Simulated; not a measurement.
# Li_i (8-fold void) (+1) in a 54-atom cell of LiF (Fm-3m), part 2 of 2

Aim: the structure, spin and electronic states of Li_i (8-fold void) in LiF (Fm-3m) with charge +1. The model is a cell of 54 host atoms with 1 Li put in.

Plane-wave PAW DFT, PBEsol and HSE06; relaxation and single points of a defect supercell at fixed charge in a uniform background.

So far: The starting structure; Relaxing the atoms, PBEsol.

## (3) Geometry, HSE06

Level of this step: plane-wave PAW DFT, HSE06; relaxation of all atoms of a supercell at fixed charge in a uniform background; PAW set soft_1.

A change of functional changes the forces, most of all where a carrier localises, so the structure is relaxed again under HSE06.

The sampling is now the zone centre alone.

qp1.hrelax/input.yaml reads:

```yaml
crystal:
  checkpoint: "../qp1.relax.run"
  host: checkpoint
total_charge: 1
basis:
  ecutwfc: 420
  xc_grid: 2
hamiltonian:
  xc: hse06
  pseudopotentials: { kind: paw, paw: { folder: soft_1 } }
kpoints:
  mp_grid: { grid: [1, 1, 1] }
scf:
  occupations: { method: fixed }
  max_iter: 80
output:
  forces: true
  charged_corrections:
    epsilon: 2.09
    static_epsilon: 9.46
    defect_position: [0.083333, 0.75, 0.75]
relax:
  f_tol: 0.03
  max_steps: 40
  escape_saddle: false
checkpoint:
  read: "../qp1.relax.run"
  write: "../qp1.hrelax.run"
  compress: false
  write_wavefunctions: true
  write_every: 100000
```

The run is started by

```
$ dft run input.yaml --threads 8 --pin off --max-ram 18841MiB --backend cpu --events-out ev --progress --plain --runs-dir out
```

Numbers of over 12 decimals in the logs are rounded to 6 here.

Log:

```text
[...]
Warning: checkpoint.read: hamiltonian.xc differs: saved pbesol, current hse06; the SCF iterates under this deck's functional from the saved state
crystal.checkpoint: the structure is that of <dir>, a `relax` run, at its step 6: its result, under pbesol at a charge of 1 e; 55 atoms read, 0 with a starting moment; this deck's functional is hse06; crystal.structure_sha256 for this input is
exact exchange: scf.exx.singularity resolves to wigner_seitz, which cuts the screened interaction at the faces of the exchange supercell's Wigner-Seitz cell, so that each pair interacts once, at the shortest of its separations (the periodic images that this [...]
[...]
davidson cushion auto → on  (no smearing: the cushion is to keep the highest requested band from converging to the state above it; pin scf.eigensolver.cushion to override)
Crystal: 55 atoms, lattice volume = 434.138 Å³
Basis set: ecut = 420 eV, 8441 PW (Γ), exchange–correlation on 120×120×120 points (8 copies of the dense FFT grid, shifted against one another)
Bands: 191, of which v1, the nominal top of the filled ones, is band 136 counted from 1 (135 counted from 0)
Symmetry: 1 space group operations
[...]
k-points: 1
[...]
iter 1 solved again at ethr=2.23e-4 eV; its pass at ethr=1.00e-1 eV (dr2=6.06e-1 eV) is discarded
[...]
SCF iter   6: F=-27645.957498 eV  HF=-27645.957498 eV  |F-HF|=2.19e-7  |Δ(HF+E_count)|=   3.81e-6  Δρ=7.23e-6  dr2=7.30e-8  ethr=7.40e-9  ⟨swp⟩=2.0  Hψ=942  notcnv=0
SCF 1 converged in 6 iterations: F = -27645.957498 eV  dr2 = 7.30e-8
[...]
Exchange kernel: α = 0.2500, screened, ω = 0.2079 Å⁻¹, Wigner–Seitz truncation, v(0) = 756.1773 eV·Å³, q-mesh 1×1×1, nearest image of the exchange supercell L = 8.50 Å, pair-density grid 36×36×36, without the augmentation charges, whose exchange is taken in [...]
Frozen-core exchange: fock
[...]
SCF iter   7: F=-27644.865922 eV  HF=-27644.865984 eV  |F-HF|=6.19e-5  |Δ(HF+E_count)|=   7.31e-5  Δρ=2.46e-5  dr2=5.49e-6  ethr=6.28e-9  ⟨swp⟩=4.0  Hψ=655  notcnv=0
SCF 2 stopped early in 7 iterations: F = -27644.865922 eV  dr2 = 5.49e-6
  Residual-converged pass: ⟨swp⟩=3.0  Hψ=373  notcnv=0  max |occ|·‖R‖ = 5.9e-6 eV (tolerance 6.7e-6 eV)  dr2=5.49e-6  dr2_onsite=1.23e-7  max |Δocc| = 0.0e0
hybrid outer 1: dexx = +6.281e-2 eV, tail = 1.18e-4 eV
SCF iter   1: F=—  HF=-27644.867721 eV  |F-HF|=—  |Δ(HF+E_count)|=         —  Δρ=5.16e-5  dr2=7.97e-6  ethr=2.17e-7  ⟨swp⟩=3.0  Hψ=500  notcnv=0
[...]
SCF iter   4: F=-27644.867721 eV  HF=-27644.867721 eV  |F-HF|=2.09e-9  |Δ(HF+E_count)|=   6.86e-9  Δρ=9.12e-7  dr2=1.34e-9  ethr=3.81e-11  ⟨swp⟩=3.0  Hψ=549  notcnv=0
SCF 3 converged in 4 iterations: F = -27644.867721 eV  dr2 = 1.34e-9
[...]
hybrid outer 2: dexx = +1.223e-6 eV, tail = 3.25e-8 eV, Δε = 4.87e-4 eV (about 8.37e-6 eV left of the loop's levels), ΔF = 1.02e-3 eV/Å (tail 1.88e-4)
relax step   1: F+E_penalty+E_count = -27644.86772100 eV  Δ(F+E_penalty+E_count) = +0.000e0 eV  max|allowed force component| = 3.319e-2 eV/Å  Δτ_max = 0.0000 Å  (17 SCF iters, accepted)
[...]
SCF iter   6: F=-27644.868360 eV  HF=-27644.868360 eV  |F-HF|=6.04e-9  |Δ(HF+E_count)|=   3.31e-7  Δρ=4.13e-6  dr2=7.79e-8  ethr=4.88e-10  ⟨swp⟩=4.0  Hψ=548  notcnv=0
SCF 4 converged in 6 iterations: F = -27644.868360 eV  dr2 = 7.79e-8
[...]
hybrid outer 1: dexx = +1.562e-3 eV, tail = 2.19e-6 eV
SCF iter   1: F=—  HF=-27644.868308 eV  |F-HF|=—  |Δ(HF+E_count)|=         —  Δρ=6.42e-6  dr2=2.41e-7  ethr=4.02e-9  ⟨swp⟩=3.0  Hψ=488  notcnv=0
SCF iter   2: F=-27644.868308 eV  HF=-27644.868308 eV  |F-HF|=1.01e-9  |Δ(HF+E_count)|=   8.41e-8  Δρ=1.99e-6  dr2=9.10e-9  ethr=8.16e-11  ⟨swp⟩=4.0  Hψ=558  notcnv=0
SCF 5 converged in 2 iterations: F = -27644.868308 eV  dr2 = 9.10e-9
[...]
relax step   2: F+E_penalty+E_count = -27644.86830781 eV  Δ(F+E_penalty+E_count) = -5.868e-4 eV  max|allowed force component| = 2.069e-2 eV/Å  Δτ_max = 0.0011 Å  (8 SCF iters, accepted)
hybrid SCF converged: 2 outer / 8 inner (+0 warm-up), last move |dexx| = 3.17e-8 eV, tail = 1.93e-8 eV
Stability not checked: this state was not tested for a lower state beside it, because the functional holds exact exchange (a hybrid, or Hartree-Fock), whose exchange loop this test does not read (fock_operator; see scf.lower_state_search)
Free energy (F): -27644.868308 eV
[...]
Internal energy: -27644.868308 eV  (E = F + TS)
E sigma→0 (E₀):  -27644.868308 eV
Fermi energy:    -0.483407 eV
[...]
--- Forces (eV/Å), atoms counted from 1 ---
  atom   1  Li     0.00478228     0.00321946     0.00368470
  atom   2  F      0.00235293     0.00003941     0.00003522
  [... 2 atoms left out ...]
  atom   5  Li     0.01501028    -0.01900746     0.01523955
  [... 6 atoms left out ...]
  atom  12  F      0.00508093    -0.01008699     0.00479535
  atom  13  Li     0.01520033     0.01508450    -0.01923373
  [... 2 atoms left out ...]
  atom  16  F      0.00436031     0.00595434    -0.00945164
  atom  17  Li    -0.01213041    -0.01213142    -0.01204204
  atom  18  F     -0.01591227    -0.01535453    -0.01453028
  [... 9 atoms left out ...]
  atom  28  F      0.02061456     0.00542364     0.00524209
  [... 6 atoms left out ...]
  atom  35  Li    -0.01891280     0.01494240     0.01522285
  [... 18 atoms left out ...]
  atom  54  F     -0.01205659     0.00807851     0.00773021
  atom  55  Li     0.01328942     0.00993390     0.01083458
  max |Σ_I F_I| component: 1.07e-4 eV/Å
--- Charged-cell corrections in eV (Makov–Payne, q = +1.000 e, ε = 9.460) ---
[...]
E_corr1          = +0.290309  (monopole, q²α_M/2εL)
[...]
--- Band table (eV) ---
[...]
guard bands above this table: 18 of the run's 191 bands. The solve was not asked for them (output.publish_guard_bands: true or output.eigenvalues: true publishes all)
--- Relaxed structure (2 steps of the walk, 2 accepted, 0 SCFs on fresh bases) ---
  F+E_penalty+E_count = -27644.86830781 eV   max|allowed force component| = 2.069e-2 eV/Å
  atoms:
    - { symbol: Li, position: [-0.001338, 0.002410, 0.003061] }
    - { symbol: F, position: [0.165525, 0.167218, 0.167843] }
    [... 2 atoms left out ...]
    - { symbol: Li, position: [-0.018155, 0.052911, 0.649891] }
    [... 6 atoms left out ...]
    - { symbol: F, position: [0.165848, 0.500676, 0.833932] }
    - { symbol: Li, position: [-0.018138, 0.649298, 0.053559] }
    [... 2 atoms left out ...]
    - { symbol: F, position: [0.165710, 0.833358, 0.501344] }
    - { symbol: Li, position: [-0.018578, 0.648912, 0.649484] }
    - { symbol: F, position: [0.165544, 0.833095, 0.833814] }
    [... 9 atoms left out ...]
    - { symbol: F, position: [0.501793, 0.498882, 0.499478] }
    [... 6 atoms left out ...]
    - { symbol: Li, position: [0.385369, 0.649285, 0.649964] }
    [... 18 atoms left out ...]
    - { symbol: F, position: [0.833027, 0.833354, 0.833960] }
    - { symbol: Li, position: [0.082281, 0.749857, 0.750539] }
```

Run time: 21 s. Hardware: 8 threads of Arm Neoverse V2, shared host; peak memory 0.99 GiB; 2.5 min of CPU time.

Hardly anything moved in the relaxation; the energy changed by under 0.2 meV an atom.

The largest force component ends at 0.0207 eV/Å, within the tolerance of 0.03 eV/Å. The energy fell by 0.00 eV.

Neighbours of Li55 at the end:

```csv
atom,distance (Å)
F12,1.729
F16,1.729
F54,1.730
F18,1.733
Li17,2.102
Li13,2.103
Li5,2.103
Li35,2.103
```

## (4) Levels and charges at this geometry

This run also reports how far each state near the gap is spread.

qp1.hyb/input.yaml reads:

```yaml
crystal:
  checkpoint: "../qp1.hrelax.run"
  host: checkpoint
total_charge: 1
basis:
  ecutwfc: 420
  xc_grid: 2
hamiltonian:
  xc: hse06
  pseudopotentials: { kind: paw, paw: { folder: soft_1 } }
kpoints:
  mp_grid: { grid: [1, 1, 1] }
scf:
  occupations: { method: fixed }
  max_iter: 80
output:
  forces: true
  charged_corrections:
    epsilon: 2.09
    static_epsilon: 9.46
    defect_position: [0.083333, 0.75, 0.75]
  eigenvalues: true
  eigenstates: { localisation: true }
  populations: true
checkpoint:
  read: "../qp1.hrelax.run"
  write: "../qp1.hyb.run"
  compress: false
  write_wavefunctions: false
  write_every: 100000
```

Log:

```text
[...]
Crystal: 55 atoms, lattice volume = 434.138 Å³
Basis set: ecut = 420 eV, 8441 PW (Γ), exchange–correlation on 120×120×120 points (8 copies of the dense FFT grid, shifted against one another)
Bands: 191, of which v1, the nominal top of the filled ones, is band 136 counted from 1 (135 counted from 0)
Symmetry: 1 space group operations
[...]
k-points: 1
[...]
Stability of the state it starts from, as read at its close in the unpolarized treatment: not read, because the functional holds exact exchange (a hybrid, or Hartree-Fock), whose exchange loop this test does not read (fock_operator)
[...]
Frozen-core exchange: fock
[...]
SCF iter   2: F=-27644.868308 eV  HF=-27644.868308 eV  |F-HF|=1.89e-10  |Δ(HF+E_count)|=   1.70e-9  Δρ=9.17e-7  dr2=1.02e-9  ethr=4.56e-12 (applied; sched 2.53e-12)  ⟨swp⟩=3.0  Hψ=467  notcnv=0
SCF 1 converged in 2 iterations: F = -27644.868308 eV  dr2 = 1.02e-9
[...]
atom  35  Li    -0.01891759     0.01494439     0.01522567
  [... 18 atoms left out ...]
  atom  54  F     -0.01174949     0.00789480     0.00755870
  atom  55  Li     0.01329332     0.00993830     0.01084013
  max |Σ_I F_I| component: 2.03e-5 eV/Å
--- Charged-cell corrections in eV (Makov–Payne, q = +1.000 e, ε = 2.090 of the electrons, 9.460 with the ions) ---
[...]
E_corr1          = +1.314032  (monopole, q²α_M/2εL)
  F Makov-Payne    = n/a  (the rows are of the electrons' constant alone; dft place-levels tells what screens the charge)
[...]
--- Band table (eV) ---
[...]
--- Löwdin populations: 55 sites ---
  site symbol       q [e]
     0     Li      2.2051
     1      F      7.7401
  [... 2 atoms left out ...]
     4     Li      2.2001
  [... 6 atoms left out ...]
    11      F      7.7327
    12     Li      2.2001
  [... 2 atoms left out ...]
    15      F      7.7327
    16     Li      2.2000
    17      F      7.7325
  [... 9 atoms left out ...]
    27      F      7.7404
  [... 6 atoms left out ...]
    34     Li      2.2001
  [... 18 atoms left out ...]
    53      F      7.7327
    54     Li      2.2000
  spilling = 0.004871 (of n_electrons = 272.000000)
[key lines of the parts left out:]
Free energy (F): -27644.868308 eV
Fermi energy:    -0.483396 eV
```

Run time: 9.7 s. Hardware: 8 threads; peak memory 0.99 GiB; 65 s of CPU time.

In the SCF lines HF is the Harris–Foulkes energy and dr2 the Hartree energy of the density residual, in eV; the loop may stop once dr2 is under the threshold and the program's other checks hold. Hψ counts applications of the Hamiltonian.

From eigenstates.tsv, first k-point; energies on the run's zero. The participation number counts the atoms that a state is spread over, of 55; bands count from 0.

```csv
spin,band,energy (eV),occupation,participation,largest share on,share
both,130,-0.642,2.00,8.1,F46,0.30
both,131,-0.642,2.00,8.4,F46,0.30
both,132,-0.642,2.00,8.2,F46,0.30
both,133,-0.483,2.00,16.8,F22,0.13
both,134,-0.483,2.00,16.9,F26,0.12
both,135,-0.483,2.00,16.3,F38,0.14
both,136,11.035,0.00,50.0,F12,0.03
both,137,12.495,0.00,39.2,F20,0.04
both,138,12.576,0.00,39.3,F18,0.07
both,139,12.579,0.00,39.7,F16,0.06
both,140,12.579,0.00,39.8,F12,0.06
```

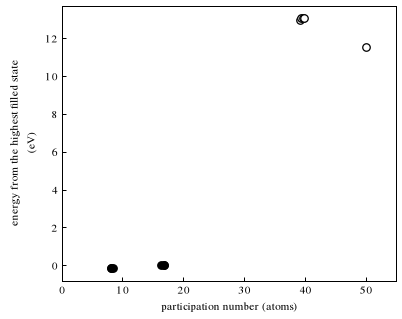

States next to the filling edge at the first k-point: energy against spread. Filled marks are occupied, open marks empty.

Under HSE06 at the zone centre alone, the highest filled state is spread over 16 of 55 atoms, and the lowest empty one, 11.52 eV above it, is spread over 50 of 55 atoms.

Löwdin populations of the atoms near the centre, and their excess over far atoms of the same element, which can also hold differences between inequivalent host sites (the log counts sites from 0):

```csv
atom,distance from the centre (Å),electrons,excess
Li55,0.01,2.200,-0.005
F16,1.73,7.733,-0.007
F18,1.73,7.733,-0.008
F12,1.73,7.733,-0.007
F54,1.74,7.733,-0.007
Li35,2.10,2.200,-0.005
Li5,2.10,2.200,-0.005
Li17,2.11,2.200,-0.005
```

## (5) Single point

The energy is taken again at one point at (¼, ¼, ¼), on the same structure.

The sampling is now one point at (¼, ¼, ¼).

qp1.hybq/input.yaml, as its differences from qp1.hyb/input.yaml of step 4:

```diff
@@ -11,3 +11,3 @@
 kpoints:
-  mp_grid: { grid: [1, 1, 1] }
+  mp_grid: { grid: [1, 1, 1], shift: [0.25, 0.25, 0.25] }
 scf:
@@ -22,7 +22,5 @@
   eigenvalues: true
-  eigenstates: { localisation: true }
-  populations: true
 checkpoint:
   read: "../qp1.hrelax.run"
-  write: "../qp1.hyb.run"
+  write: "../qp1.hybq.run"
   compress: false
```

Log:

```text
[...]
Warning: kpoints.mp_grid.shift: disabling space-group detection — at a shift other than 0 and half a step a hybrid functional's run that is held to the crystal's symmetry can end above its lowest state, and by default nothing tells of it, so the full k-mesh [...]
[...]
Crystal: 55 atoms, lattice volume = 434.138 Å³
Basis set: ecut = 420 eV, 8441 PW (Γ), exchange–correlation on 120×120×120 points (8 copies of the dense FFT grid, shifted against one another)
Bands: 191, of which v1, the nominal top of the filled ones, is band 136 counted from 1 (135 counted from 0)
Symmetry: 1 space group operations
k-points: 1
[...]
SCF iter   3: F=-27646.230591 eV  HF=-27646.232788 eV  |F-HF|=2.20e-3  |Δ(HF+E_count)|=   1.18e-2  Δρ=1.95e-3  dr2=8.29e-3  ethr=1.59e-5  ⟨swp⟩=3.0  Hψ=525  notcnv=0
SCF 1 stopped early in 3 iterations: F = -27646.230591 eV  dr2 = 8.29e-3
[...]
Frozen-core exchange: fock
[...]
E sigma→0 (E₀):  -27645.099549 eV
Fermi energy:    -0.511113 eV
[...]
--- Forces (eV/Å), atoms counted from 1 ---
  atom   1  Li     0.00380421     0.00315301     0.00361864
  atom   2  F      0.00159303     0.00013256     0.00008482
  [... 2 atoms left out ...]
  atom   5  Li     0.01291313    -0.01335911     0.01312468
  [... 6 atoms left out ...]
  atom  12  F      0.00422084    -0.00509504     0.00392178
  atom  13  Li     0.01310021     0.01297506    -0.01358133
  [... 2 atoms left out ...]
  atom  16  F      0.00348970     0.00506688    -0.00447383
  atom  17  Li    -0.01309306    -0.01310028    -0.01301656
  atom  18  F     -0.00887320    -0.00835010    -0.00751341
  [... 9 atoms left out ...]
  atom  28  F      0.01665804     0.00560694     0.00544649
  [... 6 atoms left out ...]
  atom  35  Li    -0.01326639     0.01283095     0.01312029
  [... 18 atoms left out ...]
  atom  54  F     -0.00707113     0.00717765     0.00683136
  atom  55  Li     0.00552189     0.00217054     0.00305935
  max |Σ_I F_I| component: 2.65e-5 eV/Å
[...]
E_corr1          = +1.314032  (monopole, q²α_M/2εL)
[...]
--- Band table (eV) ---
[...]
[key lines of the parts left out:]
Free energy (F): -27645.099549 eV
```

The job ended after 27 s (8 threads; peak memory 1.2 GiB; 3.3 min of CPU time).

Under HSE06 at one point at (¼, ¼, ¼) the largest force component on this structure is 0.02 eV/Å. Filled and empty levels lie 11.75 eV apart.

From the caveats of place-levels on the HSE06 run of this state at one point at (¼, ¼, ¼), each cut to its opening words:

- charge +1: how wide its charge is, is not read beside other atoms or cores, and a band state would take no correction
- charge +1: its alignment with the host at atomic sites is doubtful: the mean over the far sites moves by -0.0535 eV from their farther parts to their nearer, more than [...]
- charge +1: its displacements don't fall off away from the defect: farther atoms stand 0.013 Å off the host's places

## (6) Summary of results

```
charge                                                                 : +1
total moment                                                           : none, the run has no spin polarisation
energy gained in the first finished relaxation of this state as set up : 2.64 eV, from the start as set up
largest displacement from the places given at the start (HSE06)        : 0.38 Å, counted against the far atoms
neighbours of Li55 (HSE06)                                             : F 1.73, F 1.73, F 1.73, F 1.73, Li 2.10, Li 2.10, Li 2.10, Li 2.10 Å
correction by place-levels, image charge and alignment (HSE06)         : 0.46 eV
highest filled state at the first k-point                              : spread over 16 of 55 atoms
lowest empty state at the first k-point                                : 11.52 eV above it, spread over 50 of 55 atoms
```

In words: At charge +1 the cell relaxes by 2.64 eV from its start (a figure that depends in part on that start) in its first finished relaxation; after the last one (HSE06) atoms stand up to 0.38 Å from the places given at the start; at the first k-point the highest filled state is spread over 16 of 55 atoms and the lowest empty one lies 11.52 eV above it. place-levels (HSE06) holds charge +1 at 0 μB, and puts (+1/0) at 11.08 eV (no change of the lowest state) above the valence top, with a gap of 11.55 eV. The energy fell by 2.643 eV from the randomly displaced start; against the sites as typed, Li17 ends farthest off, by 0.37 Å, once the mean shift is taken out. What this leaves open: one k-point off the zone centre stands for the whole zone; the images are only 8.5 Å apart.

[Logs are printed without paths, hosts, clocks, repeated set-up lines and the standing remarks that a program may print on its own settings, such as how far it seeks lower states.]

[Hosts, paths, dates, database ids (printed as entryN), source tags and the programs' standing remarks are cut or masked in the printed files.]

[A defect's name tells the site on which it was built; relaxed atoms can leave that site.]

[For some hosts the program warned that the k-mesh of the response run may be too coarse for force constants and the static dielectric constant; such warnings are not shown here.]
